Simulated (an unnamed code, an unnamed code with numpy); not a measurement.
# SnO2: band edges, effective masses and transport, part 3 of 3

Wanted: the gap, valleys, effective masses and constant-relaxation-time transport of SnO2.

unnamed code; DFT PBEsol, scalar-relativistic, plane waves, PAW; PAW set soft_1.

So far. Step 5 (Bands over the whole zone): The path shows an indirect gap of 0.85 eV (valence top between X and M, conduction bottom at Γ). The least direct gap is 0.93 eV. Step 8 (Effective masses): The refined gap is 0.841 eV, 7 meV under the value on the ground-state mesh, which misses an extremum.

### Step 9. Transport from the interpolated bands (continued)

Rigid bands, constant relaxation time; rows that the mesh does not resolve are left out; x, y and z agree. Transport, by row:

```csv
T (K),"doping (cm^-3, + holes)",mu - E_VBM (eV),S x (uV/K),sigma/tau x (1/(Ω m s)),kappa_e/tau x (W/(m K s)),S² sigma/tau x (W/(m K² s)),"R_H, B along z (cm³/C)",Lorenz number (1e-8 V²/K²),conductivity mass (m_e),minority/majority carriers,mean S with tau ~ 1/DOS (uV/K)
300,-3.00e20,1.627,-12.8,3.17e19,2.28e14,5.23e9,-0.0206,2.39,0.267,2.40e-27,-5.2
300,1.00e17,0.2491,1011,9.67e14,3.78e9,9.88e8,54,1.3,2.92,1.60e-9,986.5
300,1.00e18,0.1896,812.4,9.67e15,3.78e10,6.38e9,5.4,1.3,2.92,1.60e-11,788.1
300,3.00e18,0.1611,717.7,2.90e16,1.13e11,1.49e10,1.8,1.3,2.92,1.80e-12,693.4
300,1.00e19,0.13,614,9.66e16,3.78e11,3.64e10,0.54,1.3,2.92,1.60e-13,589.7
300,3.00e19,0.1015,519.4,2.90e17,1.13e12,7.81e10,0.18,1.3,2.92,1.80e-14,495.2
300,1.00e20,0.0699,415.8,9.63e17,3.78e12,1.66e11,0.054,1.31,2.93,1.60e-15,392
300,3.00e20,0.0402,321.5,2.86e18,1.14e13,2.96e11,0.018,1.32,2.95,1.70e-16,298.8
300,1.00e21,0.0047,219.2,9.27e18,3.83e13,4.45e11,0.00542,1.38,3.04,1.30e-17,199.8
600,-3.00e20,1.622,-26.9,3.13e19,4.49e14,2.27e10,-0.0209,2.39,0.27,3.00e-13,-2.4
600,-1.00e20,1.267,-49.7,1.29e19,1.82e14,3.19e10,-0.0627,2.35,0.218,8.70e-10,-18.1
600,-3.00e18,0.8337,-251.7,5.02e17,5.70e12,3.18e10,-2.09,1.89,0.168,1.30e-4,-199.1
600,-1.00e18,0.7692,-342.1,1.69e17,1.90e12,1.98e10,-6.26,1.87,0.167,0.0013,-288.1
600,-1.00e17,0.6528,-519.7,1.92e16,3.93e11,5.19e9,-55.1,3.41,-,0.11,-473.9
600,1.00e17,0.5396,-211.8,3.02e15,1.19e12,1.35e8,-249,65.9,-,0.11,-668.7
600,1.00e18,0.4267,817.7,7.86e15,5.03e11,5.25e9,1.07,10.7,3.59,0.0014,-754.8
600,3.00e18,0.3699,771.9,2.29e16,3.14e11,1.36e10,1.7,2.29,3.69,1.60e-4,-148.4
600,1.00e19,0.3076,673.9,7.60e16,5.80e11,3.45e10,0.558,1.27,3.71,1.40e-5,506.4
600,3.00e19,0.2507,579.7,2.28e17,1.62e12,7.66e10,0.188,1.18,3.71,1.60e-6,549.4
600,1.00e20,0.1881,476.1,7.58e17,5.35e12,1.72e11,0.0563,1.18,3.72,1.40e-7,463
600,3.00e20,0.1302,381.5,2.26e18,1.61e13,3.29e11,0.0188,1.18,3.74,1.50e-8,370.2
600,1.00e21,0.0642,278.1,7.39e18,5.38e13,5.72e11,0.00563,1.21,3.81,1.30e-9,268.1
900,-3.00e20,1.614,-40.5,3.09e19,6.53e14,5.06e10,-0.021,2.35,0.273,1.90e-8,-4.6
900,-1.00e20,1.256,-73.4,1.27e19,2.57e14,6.85e10,-0.0629,2.24,0.221,5.90e-6,-31
900,-3.00e19,1.02,-133.7,4.37e18,8.09e13,7.81e10,-0.21,2.06,0.194,4.10e-4,-82.3
900,-1.00e19,0.8841,-208.8,1.55e18,2.77e13,6.77e10,-0.626,1.98,0.183,0.007,-153.2
900,-3.00e18,0.7778,-294,5.19e17,1.15e13,4.49e10,-1.91,2.46,-,0.085,-263.6
900,-1.00e18,0.7175,-338.4,2.59e17,1.02e13,2.97e10,-3.81,4.36,-,0.38,-331.6
900,-1.00e17,0.6828,-348.3,1.73e17,1.18e13,2.10e10,-5.59,7.59,-,0.9,-369.5
900,1.00e17,0.6749,-346.9,1.58e17,1.24e13,1.90e10,-6.07,8.74,-,0.9,-377.9
900,1.00e18,0.6411,-314.9,1.10e17,1.61e13,1.09e10,-8.27,16.3,-,0.38,-419.9
900,3.00e18,0.5859,-107.2,7.06e16,2.36e13,8.12e8,-9.82,37.1,-,0.093,-478.6
900,1.00e19,0.4993,444.1,8.12e16,2.06e13,1.60e10,-2.14,28.2,3.51,0.01,-558.9
900,3.00e19,0.4147,575,1.98e17,9.95e12,6.56e10,0.0358,5.57,4.27,0.0011,-534.7
900,1.00e20,0.321,504,6.43e17,8.36e12,1.63e11,0.0518,1.45,4.38,1.00e-4,-48.8
900,3.00e20,0.2348,412.3,1.92e18,1.84e13,3.26e11,0.0185,1.07,4.41,1.10e-5,310.2
900,1.00e21,0.1378,308.9,6.29e18,5.88e13,6.00e11,0.00557,1.04,4.48,9.70e-7,297
```

Mean of the diagonal. Seebeck coefficient against p-type doping:

```csv
p-type doping (cm^-3),300 K (μV/K),600 K (μV/K),900 K (μV/K)
1.0e17,1011,-212,-347
1.0e18,812,818,-315
3.0e18,718,772,-107
1.0e19,614,674,444
3.0e19,519,580,575
1.0e20,416,476,504
3.0e20,322,382,412
1.0e21,219,278,309
```

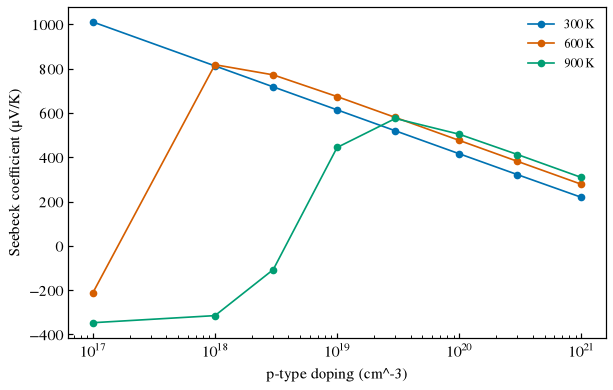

Seebeck coefficient, plotted against p-type doping.

The density of states has structure finer than the step of the table below, so its rows give means over 0.2 eV, whole bins alone (the curve runs from -1.5 to 2.34 eV). Peaks (eV: height): -1.02: 23.6, -0.48: 16.1, -0.18: 18.7, -0.06: 14.6.

The density of states by energy, zero at the valence-band maximum; means over each step:

```csv
energy (eV),density of states (states/eV/cell)
-1.4,7.78
-1.2,12.0
-1.0,16.3
-0.8,4.92
-0.6,9.09
-0.4,12.0
-0.2,13.6
0.0,5.36
0.2,0
0.4,0
0.6,0
0.8,0.00245
1.0,0.0244
1.2,0.0460
1.4,0.0706
1.6,0.0952
1.8,0.123
2.0,0.164
2.2,0.211
```

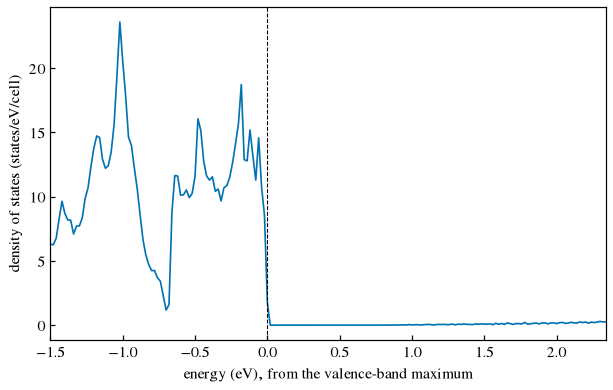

Density of states, plotted against energy.

The hot, lightly doped rows show conduction by both carriers. Its onset is set by the gap, which a semilocal level does not get right.

Settings: bands on 8×8×8 points, 295 star functions (5 a point), sums on 50×50×50; no shift of the gap.

The thermal density-of-states mass of electrons, 0.15 mₑ, differs from 0.13 mₑ from the curvature and the valley count: higher valleys or non-parabolic bands add states within kT.

### Step 10. Summary of results

- gap: 0.841 eV, indirect
- valence-band maximum: k = (0, 0.13, 0.39)
- conduction-band minimum: Γ
- electron masses (mₑ): 0.131, 0.131, 0.131
- hole masses (mₑ): 1.5, 1.83, 7.91
- hole valleys: 12
- Seebeck coefficient at 300 K, p-type 1e19 cm⁻³ (x, y, z): 614, 614, 614 µV/K

In words: SnO2 has an indirect gap of 0.84 eV at this level, from k = (0, 0.13, 0.39) to Γ, with conductivity masses of 0.13 mₑ (from the curvature) for electrons and 2.2 mₑ for holes. The conduction valley is nearly isotropic. At low doping and high temperature, carriers excited across this gap cut the Seebeck coefficient and raise the Lorenz number. Between 1e17 and 1e18 cm⁻³ the Seebeck coefficient of holes falls by 198 µV/K, the (k/e) ln 10 = 198 µV/K a decade of a non-degenerate gas. At 300 K and 1e18 cm⁻³ the holes give a Lorenz number of 1.30e-8 V²/K², against 1.86e-8 for one parabolic band: bands that are flat along one direction or narrow against kT pull it down (1.49e-8 in two dimensions). Semilocal functionals usually give gaps that are too small, and light masses that are too light along with them. Spin–orbit coupling is left out, which can shift and split bands of the heavier elements. The PAW files were made for PBE, whichever functional acts on the valence electrons.

Measured cost of this study's runs, whether or not they are used above (unnamed code, PBEsol, SnO2, 12 atoms, cutoff 600 eV), all on 8 threads of Arm Neoverse V1, shared host:

| run | k-mesh | dense mesh | runs | wall time |
| --- | --- | --- | --- | --- |
| SCF | 4×4×4 | – | 1 | 2.6 s |
| cell relaxation | 6×6×6 | – | 2 | 13 to 17 s each |
| SCF, dense-mesh levels and bands, from a saved state | 6×6×6 | 8×8×8 | 1 | 13 s |
| SCF and states at listed k-points, from a saved state | 6×6×6 | – | 3 | 7 to 18 s each |

Each time is that of one step. Some steps read the files of earlier runs, which need not all be listed here.

[Launcher and loader lines and one remark on files are left out of these logs.]

[Logs are printed without paths, hosts, clocks, repeated set-up lines and the standing remarks that a program may print on its own settings, such as how far it seeks lower states.]

[Hosts, paths, dates, database ids (printed as entryN), source tags and the programs' standing remarks are cut or masked in the printed files.]
